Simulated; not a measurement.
# Ca_Si in Si3N4 (P6_3/m), charge −2, part 2 of 2

How does the lattice of Si3N4 (P6_3/m) respond to Ca_Si at charge −2, and which states lie at the filling edge? The model is a cell of 126 host atoms with 1 Si taken out and 1 Ca put in.

Plane-wave PAW DFT, PBEsol; relaxation and single points of a defect supercell at fixed charge in a uniform background.

So far: Set-up; Relaxation, PBEsol.

### 3. Single point

Level of this step: plane-wave PAW DFT, PBEsol; single point of a charged defect supercell on the structure relaxed with PBEsol; PAW set soft_1.

The relaxed structure is kept and the sampling changed to a 2×2×2 shifted mesh. This run also reports how far each state near the gap is spread.

The sampling is now a 2×2×2 shifted mesh.

Input file qm2.point/input.yaml:

```yaml
crystal:
  checkpoint: "../qm2.relax.run"
  host: checkpoint
total_charge: -2
basis:
  ecutwfc: 420
  xc_grid: 2
hamiltonian:
  xc: pbesol
  pseudopotentials: { kind: paw, paw: { folder: soft_1 }, xc_functional: pbe }
kpoints:
  mp_grid: { grid: [2, 2, 2], shift: [0.5, 0.5, 0.5] }
scf:
  occupations: { method: fermi_dirac, width: 0.01 }
  max_iter: 60
output:
  forces: true
  eigenvalues: true
  charged_corrections:
    epsilon: [4.29, 4.29, 4.37]
    static_epsilon: [8.29, 8.29, 8.25]
    defect_position: [0.352834, 0.473222, 0.583333]
  eigenstates: { localisation: true }
  populations: true
checkpoint:
  read: "../qm2.relax.run"
  write: "../qm2.point.run"
  compress: false
  write_wavefunctions: false
  write_every: 100000
```

Command:

```sh
$ dft run input.yaml --threads 4 --pin off --max-ram 15073MiB --backend cpu --events-out ev --progress --plain --runs-dir out
```

Numbers of over 12 decimals in the logs are rounded to 6 here.

The log of the run:

```text
[...]
crystal.checkpoint: the structure is that of <dir>, a `relax` run, at its step 8: its result, under pbesol at a charge of -2 e; 126 atoms read, 0 with a starting moment; crystal.structure_sha256 for this input is
[...]
Crystal: 126 atoms, lattice volume = 1318.628 Å³
Basis set: ecut = 420 eV, 25805 PW (Γ), exchange–correlation on 180×180×120 points (8 copies of the dense FFT grid, shifted against one another)
Bands: 418, of which v1, the nominal top of the filled ones, is band 292 counted from 1 (291 counted from 0)
Symmetry: 1 space group operations
[...]
k-points: 4 of 8 (time reversal used)
[...]
Stability of the state it starts from, as read at its close in the unpolarized treatment: not read negative (Ritz values of 1 − χ₀K, real part plus size of imaginary part, from 1.1 to 1.9, by its mixing steps under no symmetry)
[...]
iter 1 solved again at ethr=2.97e-8 eV; its pass at ethr=3.10e-3 eV (dr2=1.73e-4 eV) is discarded
[...]
SCF iter   4: F=-62113.502866 eV  HF=-62113.502866 eV  |F-HF|=2.30e-8  |Δ(HF+E_count)|=   4.77e-8  Δρ=1.12e-6  dr2=2.68e-8  ethr=1.71e-11  ⟨swp⟩=9.0  Hψ=6627  notcnv=0
SCF 1 converged in 4 iterations: F = -62113.502866 eV  dr2 = 2.68e-8
[...]
SCF converged after 4 iterations
Free energy (F): -62113.502866 eV
[...]
Internal energy: -62113.502866 eV  (E = F + TS)
E sigma→0 (E₀):  -62113.502866 eV
Fermi energy:    10.506751 eV
[...]
--- Forces (eV/Å), atoms counted from 1 ---
  atom   1  Si    -0.00186296     0.00284911    -0.00255809
  atom   2  Si     0.01668740    -0.00535985    -0.00193657
  [... 41 atoms left out ...]
  atom  44  Ca     0.01129113    -0.00205380     0.00035850
  [... 11 atoms left out ...]
  atom  56  Si     0.01216321     0.00212310    -0.00244794
  [... 5 atoms left out ...]
  atom  62  N      0.00978826    -0.00871050     0.00222014
  [... 4 atoms left out ...]
  atom  67  N      0.01028568     0.01460082    -0.00021635
  [... 3 atoms left out ...]
  atom  71  N     -0.00925107    -0.00248556     0.01072498
  [... 11 atoms left out ...]
  atom  83  N     -0.01069855    -0.00903666     0.00125600
  [... 2 atoms left out ...]
  atom  86  Si     0.01504604    -0.00433795     0.00443173
  [... 4 atoms left out ...]
  atom  91  Si    -0.00993649    -0.00134699     0.00913469
  [... 21 atoms left out ...]
  atom 113  N     -0.00821823    -0.00616744    -0.01520306
  [... 13 atoms left out ...]
  max |Σ_I F_I| component: 4.14e-5 eV/Å
[...]
F Makov-Payne    = n/a  (the rows are of the electrons' constant alone; dft place-levels tells what screens the charge)
[...]
--- Band table (eV) ---
[...]
[... further k-points left out ...]
--- Löwdin populations: 126 sites ---
  site symbol       q [e]
     0     Si      2.6517
     1     Si      2.6916
  [... 41 atoms left out ...]
    43     Ca      8.2114
  [... 11 atoms left out ...]
    55     Si      2.6905
  [... 5 atoms left out ...]
    61      N      6.0979
  [... 4 atoms left out ...]
    66      N      6.0888
  [... 3 atoms left out ...]
    70      N      6.1031
  [... 11 atoms left out ...]
    82      N      5.9121
  [... 2 atoms left out ...]
    85     Si      2.6917
  [... 4 atoms left out ...]
    90     Si      2.6766
  [... 21 atoms left out ...]
   112      N      6.1031
  [... 13 atoms left out ...]
  spilling = 0.014532 (of n_electrons = 584.000000)
```

Elapsed: 3.3 min, on 4 threads of Intel Xeon Platinum 8259CL at 2.50GHz (Skylake/Cascade Lake), shared host; peak memory 9 GiB; 12 min of CPU time.

Under PBEsol at a 2×2×2 shifted mesh the largest force component on this structure is 0.02 eV/Å.

States next to the filling edge at the first k-point, on the run's own zero (eigenstates.tsv). The participation number counts the atoms that a state is spread over, of 126; bands count from 0.

| spin | band | energy (eV) | occupation | participation | largest share on | share |
| --- | --- | --- | --- | --- | --- | --- |
| both | 286 | 7.861 | 2.00 | 16.7 | N71 | 0.17 |
| both | 287 | 7.919 | 2.00 | 28.3 | N62 | 0.09 |
| both | 288 | 8.039 | 2.00 | 16.6 | N71 | 0.13 |
| both | 289 | 8.096 | 2.00 | 15.8 | N67 | 0.16 |
| both | 290 | 8.275 | 2.00 | 10.3 | N62 | 0.27 |
| both | 291 | 8.370 | 2.00 | 5.3 | N62 | 0.40 |
| both | 292 | 12.635 | 0.00 | 92.8 | Si15 | 0.02 |
| both | 293 | 12.717 | 0.00 | 91.8 | Si100 | 0.03 |
| both | 294 | 12.781 | 0.00 | 99.0 | Si13 | 0.03 |
| both | 295 | 12.874 | 0.00 | 75.4 | Si51 | 0.03 |
| both | 296 | 12.915 | 0.00 | 68.3 | Si45 | 0.03 |

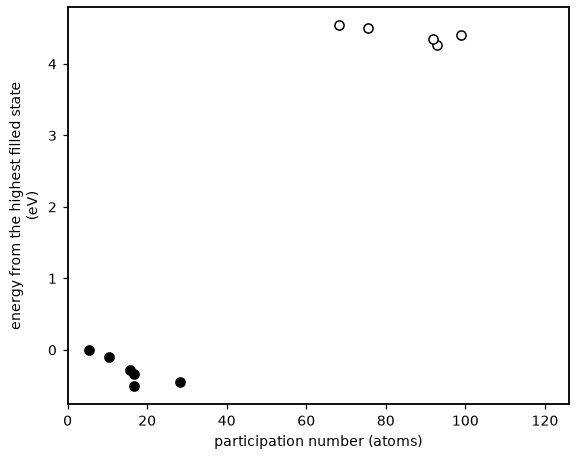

States next to the filling edge at the first k-point: energy against spread. Filled marks are occupied, open marks empty.

Under PBEsol at the first k-point of a 2×2×2 shifted mesh, the highest filled state is spread over 5 of 126 atoms, and the lowest empty one, 4.26 eV above it, is spread over 93 of 126 atoms.

Valence electrons by atom (Löwdin), nearest atoms first, with the excess over far atoms of the same element, which can also hold differences between inequivalent host sites (the log counts sites from 0):

| atom | distance from the centre (Å) | electrons | excess |
| --- | --- | --- | --- |
| Ca44 | 0.14 | 8.211 | - |
| N67 | 1.98 | 6.089 | 0.176 |
| N113 | 2.13 | 6.103 | 0.190 |
| N71 | 2.13 | 6.103 | 0.190 |
| N62 | 2.17 | 6.098 | 0.185 |
| Si86 | 2.93 | 2.692 | 0.039 |
| Si2 | 2.93 | 2.692 | 0.039 |
| N83 | 3.03 | 5.912 | -0.001 |

From the caveats of place-levels on the PBEsol run of this state at a 2×2×2 shifted mesh, each cut to its opening words:

- charge −2: it parts from the run at its places by a charge that spreads by about 2.7 Å along one vector (1.5 Å or more is wide), by its potential at epsilon [4.29, 4.29, [...]

### 4. Results

```json
{
 "charge": "−2",
 "total moment": "none, the run has no spin polarisation",
 "energy gained in the first finished relaxation of this state as set up": "13.79 eV, from the randomly displaced start",
 "largest displacement from the ideal sites": "0.43 Å",
 "neighbours of Ca44": "N 2.09, N 2.09, N 2.11, N 2.12, N 2.90, Si 2.94, Si 2.94, Si 2.98 Å",
 "move of Ca44 off its site": "0.14 Å",
 "highest filled state at the first k-point": "spread over 5 of 126 atoms",
 "lowest empty state at the first k-point": "4.26 eV above it, spread over 93 of 126 atoms"
}
```

At charge −2 the cell relaxes by 13.79 eV from its start (a figure that depends in part on that start) in its first finished relaxation; after the last one (PBEsol) atoms stand up to 0.43 Å from the ideal sites; at the first k-point the highest filled state is spread over 5 of 126 atoms and the lowest empty one lies 4.26 eV above it. place-levels (PBEsol) holds charge −2 at 0 μB, and puts (−1/−2) at 0.71 eV above the valence top, with a gap of 4.19 eV. The energy fell by 13.792 eV from the randomly displaced start; against the sites as typed, N62 ends farthest off, by 0.43 Å, once the mean shift is taken out. Against a neutral run at the same places, place-levels reads the difference in charge as wide (2.67 Å where it is widest against the cell, wide from 1.51 Å); the carrier so read can be that of either run. What this leaves open: the images are only 8.7 Å apart; PBEsol makes the gap too small and tends to spread out bound carriers.

[Logs are printed without paths, hosts, clocks, repeated set-up lines and the standing remarks that a program may print on its own settings, such as how far it seeks lower states.]

[Hosts, paths, dates, database ids (printed as entryN), source tags and the programs' standing remarks are cut or masked in the printed files.]

[A defect's name tells the site on which it was built; relaxed atoms can leave that site.]

[For some hosts the program warned that the k-mesh of the response run may be too coarse for force constants and the static dielectric constant; such warnings are not shown here.]
